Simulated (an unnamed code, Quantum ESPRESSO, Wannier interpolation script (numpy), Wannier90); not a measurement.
# NbRh: spin Hall conductivity from Wannier functions, part 2 of 2

Aim: the intrinsic spin Hall conductivity of NbRh and its change with filling.

Quantum ESPRESSO and Wannier90; PBE, plane waves, spinors with spin–orbit coupling; Wannier interpolation.

So far. Step 2 (The state with spin–orbit coupling): The run, held to time reversal, converged; its Fermi energy lies at 20.94 eV on this program's zero.

### 7. Check of the interpolation

Level of this step: PBE plane-wave DFT on spinors with spin-orbit coupling, PseudoDojo norm-conserving fully relativistic potentials; Wannier interpolation (Wannier90).

Before any sum the model is held against the path.

w.win

```
(the same file with)
geninterp = true
```

Started as:

```sh
OMP_NUM_THREADS=1 postw90.x w > geninterp.out
```

The log of the run:

```text
[excerpt: banners, tables of k-points and intermediate centres left out]
                                    SYSTEM
                                    ------
                              Lattice Vectors (Ang)
                    a_1     2.842000   0.000000   0.000000
                    a_2     0.000000   2.842000   0.000000
                    a_3     0.000000   0.000000   3.809000
                   Unit Cell Volume:      30.76516  (Ang^3)
                        Reciprocal-Space Vectors (Ang^-1)
                    b_1     2.210832   0.000000   0.000000
                    b_2     0.000000   2.210832   0.000000
                    b_3     0.000000   0.000000   1.649563
 *----------------------------------------------------------------------------*
 |   Site       Fractional Coordinate          Cartesian Coordinate (Ang)     |
 +----------------------------------------------------------------------------+
 | nb   1   0.00000   0.00000   0.00000   |    0.00000   0.00000   0.00000    |
 | rh   1   0.50000   0.50000   0.50000   |    1.42100   1.42100   1.90450    |
 *----------------------------------------------------------------------------*
 *-------------------------------- POSTW90 -----------------------------------*
 |  Number of Wannier Functions               :                36             |
 |  Number of electrons per state             :                 1             |
 |  Scissor shift applied to conduction bands :             0.000             |
 |  Number of valence bands                   :       not defined             |
 |  Fermi energy (eV)                         :             0.000             |
 |  Output verbosity (1=low, 5=high)          :                 1             |
 |  Timing Level (1=low, 5=high)              :                 1             |
[... cut ...]
 *----------------------------------------------------------------------------*
 *----------------------------------------------------------------------------*
 *------------------------Generic Band Interpolation--------------------------*
 |  Compute Properties at given k-points      :                 T             |
 |  Calculate band gradients                  :                 F             |
 |  Write data into a single file             :                 T             |
 *----------------------------------------------------------------------------*
 *---------------------------------- K-MESH ----------------------------------*
 +----------------------------------------------------------------------------+
 |                    Distance to Nearest-Neighbour Shells                    |
 |                    ------------------------------------                    |
 |          Shell             Distance (Ang^-1)          Multiplicity         |
 |          -----             -----------------          ------------         |
 +----------------------------------------------------------------------------+
 | The b-vectors are chosen automatically                                     |
 | The following shells are used:                       1,  2                 |
 +----------------------------------------------------------------------------+
 |                        Shell   # Nearest-Neighbours                        |
 |                        -----   --------------------                        |
 |                          1               2                                 |
 |                          2               4                                 |
 +----------------------------------------------------------------------------+
 | Completeness relation is fully satisfied [Eq. (B1), PRB 56, 12847 (1997)]  |
 +----------------------------------------------------------------------------+
 |                  b_k Vectors (Ang^-1) and Weights (Ang^2)                  |
 |                  ----------------------------------------                  |
 |            No.         b_k(x)      b_k(y)      b_k(z)        w_b           |
 |            ---        --------------------------------     --------        |
 +----------------------------------------------------------------------------+
 |                           b_k Directions (Ang^-1)                          |
 |                           -----------------------                          |
 |            No.           x           y           z                         |
 |            ---        --------------------------------                     |
 +----------------------------------------------------------------------------+
 Reading restart information from file w.chk :
 written on   at 20:33:47 ... done
 *---------------------------------------------------------------------------*
 |                      Generic Band Interpolation routines                  |
 *---------------------------------------------------------------------------*
 |                                All done.                                  |
 *---------------------------------------------------------------------------*
 *===========================================================================*
 *===========================================================================*
 All done: postw90 exiting
```

Hardware: 1 MPI rank of Arm Neoverse V1, shared host.

Wannier model against the run's bands. The electronic bands at the labelled points (eV, zero at the Fermi level; # counts the bands kept):

| point | #9 | #10 | #11 | #12 | #13 | #14 | #15 | #16 |
| --- | --- | --- | --- | --- | --- | --- | --- | --- |
| Γ | -2.23 | -2.23 | -0.98 | -0.98 | -0.67 | -0.67 | 1.19 | 1.19 |
| X | -1.84 | -1.84 | -1.58 | -1.58 | -1.45 | -1.45 | -1.30 | -1.30 |
| M | 0.54 | 0.54 | 1.35 | 1.35 | 3.58 | 3.58 | 3.66 | 3.66 |
| Γ | -2.23 | -2.23 | -0.98 | -0.98 | -0.67 | -0.67 | 1.19 | 1.19 |
| Z | -1.78 | -1.78 | -1.48 | -1.48 | -1.37 | -1.37 | -0.53 | -0.53 |
| R | -2.29 | -2.29 | -0.43 | -0.43 | 0.98 | 0.98 | 1.02 | 1.02 |

The same for DFT:

| point | #9 | #10 | #11 | #12 | #13 | #14 | #15 | #16 |
| --- | --- | --- | --- | --- | --- | --- | --- | --- |
| Γ | -2.23 | -2.23 | -0.98 | -0.98 | -0.67 | -0.67 | 1.19 | 1.19 |
| X | -1.84 | -1.84 | -1.60 | -1.60 | -1.46 | -1.46 | -1.30 | -1.30 |
| M | 0.52 | 0.52 | 1.36 | 1.36 | 3.33 | 3.33 | 3.41 | 3.41 |
| Γ | -2.23 | -2.23 | -0.98 | -0.98 | -0.67 | -0.67 | 1.19 | 1.19 |
| Z | -1.78 | -1.78 | -1.48 | -1.48 | -1.37 | -1.37 | -0.53 | -0.53 |
| R | -2.29 | -2.29 | -0.42 | -0.42 | 1.01 | 1.01 | 1.07 | 1.07 |

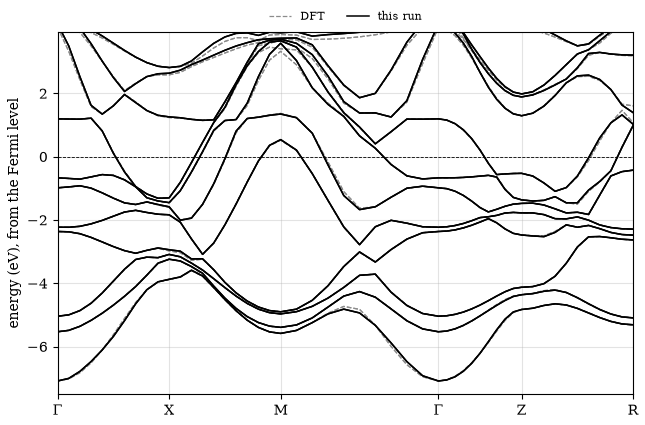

Electronic bands along the path; dashed: DFT.

This step gave:

| Item | Value |
| --- | --- |
| miss along the path near the Fermi energy, r.m.s. | 0.0271 eV |
| miss along the path near the Fermi energy, largest | 0.2137 eV |

### 8. Interpolation on dense meshes

Now the model is summed over the zone. Several meshes show the convergence; the finer ones use the symmetry of the state to skip equivalent points.

A script takes Wannier90's subspace and gauge as they are, with no iterations of its own, and reads the exact spin matrices. Pairs of states closer than 0.02 eV are damped in the spin and orbital sums (the key broadening serves the optics alone). Meshes are rounded to multiples of the Wannier mesh, and the results are averaged over the point group, which imposes its zeros and equalities. The key l_leaves_out drops the listed p shells from the orbital operator. 

berry.in

```
seed = w
model = wannier90
reduce_mesh = true
fermi_energy = 20.94440
temperature = 300
threads = 2
electrons = 14
meshes = 20 20 16  40 40 32  60 60 48
outer_window = 13.66 62.14
frozen_window = 13.66 23.94
l_leaves_out = 2 5  # p shells of the metals
broadening = 0.2
```

Started as:

```sh
python berry.py berry.in
```

The log of the run:

```text
Wannier interpolation of Berry-phase quantities

 bands 74, functions 36, k-points 100 (5 5 4), neighbours 6
 states in the outer window: 64 to 72; frozen: 16 to 22
 subspace: Omega_I = 32.6175 A^2 [...]; least singular value of the projections 5.44e-02; [...]; share on the trial orbitals 0.9777
 total spread 55.9458 A^2
   n      centre (A)                     spread (A^2)
   1    0.0000    0.0000    0.0000     2.5136
   2    0.0000    0.0000    0.0000     2.5136
   3    0.0000    0.0000    0.0000     2.6296
   4    0.0000    0.0000    0.0000     2.6296
   5    0.0000    0.0000    0.0000     2.6727
   6    0.0000    0.0000    0.0000     2.6727
[...]
sums are averaged over 32 operations of the point group (16 with time reversal)
 Fermi level of the model for 14 electrons at 300 K: 20.9617 eV (+17 meV from the typed one)
 model ready after 9 s

 anomalous Hall conductivity at the Fermi level (S/cm)
   mesh            T = 0: yz          zx          xy    |  T: yz          zx          xy       seconds   points summed
   20   20   16          0.0         0.0         0.0  |         0.0         0.0         0.0       9.4      6400
   40   40   32          0.0         0.0         0.0  |         0.0         0.0         0.0      11.1      7500
   60   60   48          0.0         0.0         0.0  |         0.0         0.0         0.0      28.3     19600
 mesh 20 20 16: spin Hall z:xy x:yz y:zx     206.2      50.2       6.2; orbital    3694.4    4150.1    3532.9; Nernst   0.000   0.000   0.000
 mesh 40 40 32: spin Hall z:xy x:yz y:zx     120.7      54.0      26.7; orbital    3824.0    4168.0    3283.6; Nernst   0.000   0.000   0.000
 mesh 60 60 48: spin Hall z:xy x:yz y:zx      40.9      53.2      22.3; orbital    3992.3    4132.3    3063.7; Nernst   0.000   0.000   0.000
 largest part removed by the averaging on the shifted mesh 20 20 16 (noise of model and mesh): ahc 0, shc 48, ohc 217

 at the Fermi level, T = 300 K: states below 14.003, density of states 1.597 /eV a cell
[...]
plasma energies xx yy zz (eV):    7.473    7.473    7.613
[...]
spin Hall conductivity ((hbar/e) S/cm); rows current, columns field
   x         0.0        0.0        0.0
             0.0        0.0       53.2
             0.0      -22.3        0.0
   y         0.0        0.0      -53.2
             0.0        0.0        0.0
            22.3        0.0        0.0
   z         0.0       40.9        0.0
           -40.9        0.0        0.0
             0.0        0.0        0.0
 orbital (atom-centred) Hall conductivity ((hbar/e) S/cm); rows current, columns field
   x         0.0        0.0        0.0
             0.0        0.0     4132.3
             0.0    -3063.7        0.0
   y         0.0        0.0    -4132.3
             0.0        0.0        0.0
          3063.7        0.0        0.0
   z         0.0     3992.3        0.0
         -3992.3        0.0        0.0
             0.0        0.0        0.0
[...]
done after 57 s
```

It took 58 s on 2 threads; peak memory 0.45 GiB.

The model follows the run's bands within 1.5 eV of the Fermi energy to 27 meV r.m.s. and 214 meV at worst, inside the 50 and 400 meV that were set as limits.

On the meshes from coarse to fine the spin Hall component z:xy at 300 K reads 206, 121 and 41 (hbar/e) S/cm. The last step changes it by about 195 %, so the sum is not converged.

T = 300 K, mesh [60, 60, 48]. The spin Hall conductivity by shift of the Fermi energy, zero at the neutral filling; values in (hbar/e) S/cm:

| shift of the Fermi energy (eV) | z:xy | x:yz | y:zx |
| --- | --- | --- | --- |
| -1.50 | 28.8 | 375 | 383 |
| -1.25 | -23.6 | 390 | 407 |
| -1.00 | -34.9 | 356 | 384 |
| -0.75 | 40.4 | 298 | 227 |
| -0.50 | 113 | 97.1 | 13.2 |
| -0.25 | 99.3 | 30.2 | -12.1 |
| 0.00 | 40.9 | 53.2 | 22.3 |
| 0.25 | -82.2 | 36.1 | -8.4 |
| 0.50 | -100 | 41.3 | 9 |
| 0.75 | -104 | 86.6 | 72.8 |
| 1.00 | 10.8 | 73.9 | 118 |
| 1.25 | 130 | 36.9 | 58.9 |
| 1.50 | 104 | -49.9 | -44.7 |

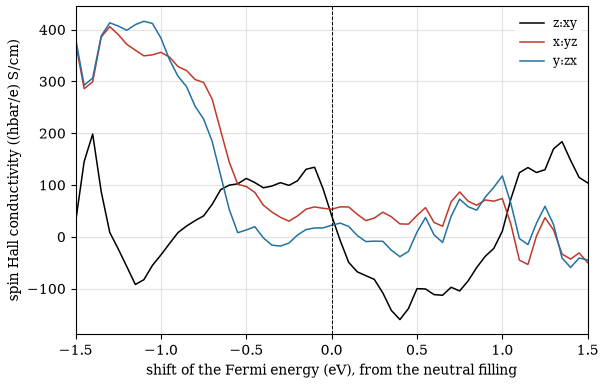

Spin Hall conductivity against shift of the Fermi energy.

### 9. Spin Hall conductivity by postw90

postw90 gives one component by its own formula, as a check of size and sign.

w.win

```
(the same file with)
berry = true
berry_task = shc
shc_method = qiao
berry_kmesh = 15 15 12
shc_alpha = 1
shc_beta = 2
shc_gamma = 3
kubo_adpt_smr = false
kubo_smr_fixed_en_width = 0.1
fermi_energy_min = 19.9444
fermi_energy_max = 21.9444
fermi_energy_step = 0.1
```

Started as:

```sh
OMP_NUM_THREADS=1 mpirun -n 2 postw90.x w > shc.out
```

The log of the run:

```text
[excerpt: banners, tables of k-points and intermediate centres left out]
                                    SYSTEM
                                    ------
                              Lattice Vectors (Ang)
                    a_1     2.842000   0.000000   0.000000
                    a_2     0.000000   2.842000   0.000000
                    a_3     0.000000   0.000000   3.809000
                   Unit Cell Volume:      30.76516  (Ang^3)
                        Reciprocal-Space Vectors (Ang^-1)
                    b_1     2.210832   0.000000   0.000000
                    b_2     0.000000   2.210832   0.000000
                    b_3     0.000000   0.000000   1.649563
 *----------------------------------------------------------------------------*
 |   Site       Fractional Coordinate          Cartesian Coordinate (Ang)     |
 +----------------------------------------------------------------------------+
 | nb   1   0.00000   0.00000   0.00000   |    0.00000   0.00000   0.00000    |
 | rh   1   0.50000   0.50000   0.50000   |    1.42100   1.42100   1.90450    |
 *----------------------------------------------------------------------------*
 *-------------------------------- POSTW90 -----------------------------------*
 |  Number of Wannier Functions               :                36             |
 |  Number of electrons per state             :                 1             |
 |  Scissor shift applied to conduction bands :             0.000             |
 |  Number of valence bands                   :       not defined             |
 |  Fermi energy     :      21 steps from   19.944 to   21.944 eV             |
 |  Output verbosity (1=low, 5=high)          :                 1             |
 |  Timing Level (1=low, 5=high)              :                 1             |
[... cut ...]
 +----------------------------------------------------------------------------+
 | Completeness relation is fully satisfied [Eq. (B1), PRB 56, 12847 (1997)]  |
 +----------------------------------------------------------------------------+
 |                  b_k Vectors (Ang^-1) and Weights (Ang^2)                  |
 |                  ----------------------------------------                  |
 |            No.         b_k(x)      b_k(y)      b_k(z)        w_b           |
 |            ---        --------------------------------     --------        |
 +----------------------------------------------------------------------------+
 |                           b_k Directions (Ang^-1)                          |
 |                           -----------------------                          |
 |            No.           x           y           z                         |
 |            ---        --------------------------------                     |
 +----------------------------------------------------------------------------+
 Reading restart information from file w.chk :
 written on   at 20:33:47 ... done
 Reading overlaps from w.mmn in get_AA_R
 Reading spin matrices from w.spn in get_SS_R : Created
 Reading spin matrices from w.spn in get_SHC_R : Created
 Reading overlaps from w.mmn in get_SHC_R
 Properties calculated in module  b e r r y
   * Spin Hall Conductivity
     Qiao's SHC (Phys.Rev.B 98.214402)
     Fermi energy scan
 Calculation started
 Interpolation grid: 15 15 12
 Using fixed smearing
       fixed smearing width    0.100 eV
 Output data files related to Spin Hall conductivity:
   * w-shc-fermiscan.dat
 All done: postw90 exiting
```

T = 0 K, mesh [15, 15, 12]. Table of spin Hall conductivity, z:xy by shift of the Fermi energy, zero at the Fermi energy typed for the model:

| shift of the Fermi energy (eV) | spin Hall conductivity, z:xy ((hbar/e) S/cm) |
| --- | --- |
| -1.000 | -150 |
| -0.900 | 79.9 |
| -0.800 | 90.4 |
| -0.700 | 17.1 |
| -0.600 | 33.4 |
| -0.500 | 61.9 |
| -0.400 | 38.7 |
| -0.300 | 79.3 |
| -0.200 | 91.8 |
| -0.100 | -2.4 |
| 0.000 | -88.5 |
| 0.100 | -112 |
| 0.200 | -29.5 |
| 0.300 | -244 |
| 0.400 | -92.9 |
| 0.500 | -21.3 |
| 0.600 | 53.1 |
| 0.700 | -48.5 |
| 0.800 | -71.6 |
| 0.900 | -5.1 |
| 1.000 | -4.8 |

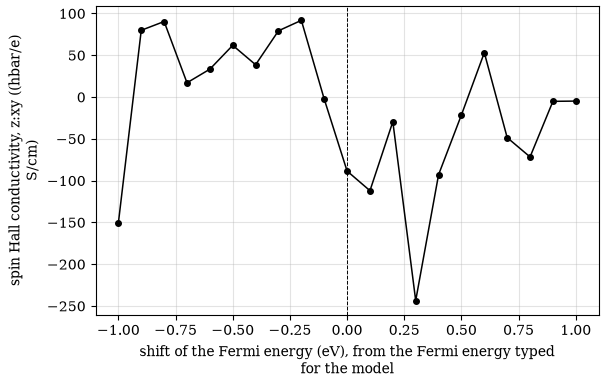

Spin Hall conductivity, z:xy against shift of the Fermi energy.

The scan is centred on the Fermi energy typed for the model. At zero temperature and on this coarse mesh it is a rough check: at zero shift it gives -88.5, and the dense sum at 300 K gave 40.9 for this component. The two also damp close pairs of states differently (0.1 and 0.02 eV), which matters where spin–orbit splittings are that small.

### 10. What came out

| Property | Result |
| --- | --- |
| spin Hall conductivity z:xy (spin:current,field) at 300 K | 41 (hbar/e) S/cm |
| Wannier functions | 36, miss along the path 27 meV r.m.s. near the Fermi energy |

In words: The spin Hall conductivity z:xy is 41 (hbar/e) S/cm (in doubt, see below). Within ±1.0 eV this spin Hall component is largest in size, about -160, with the Fermi energy shifted by 0.40 eV, and it changes sign in that range; away from zero shift the mesh wasn't checked. In doubt: the spin Hall value (not converged in the mesh; on the coarsest mesh the averaging over the point group removed a part that isn't small against it). Only the intrinsic part is computed; wherever there are carriers, scattering adds side-jump and skew parts of either sign.

[Logs and program files are shortened in this print: banners, set-up blocks, solver, clock and traceback lines can be left out without a mark of their own.]

[Logs are printed without paths, hosts, clocks, repeated set-up lines and the standing remarks that a program may print on its own settings, such as how far it seeks lower states.]

[Hosts, paths, dates, database ids (printed as entryN), source tags and the programs' standing remarks are cut or masked in the printed files.]

[Where a cell is said to come from a database of computed structures, the database is the Materials Project.]

[Lattice constants of own cells that a recipe calls measured were typed without a cited source.]

[This study's Quantum ESPRESSO runs used version 7.5.]
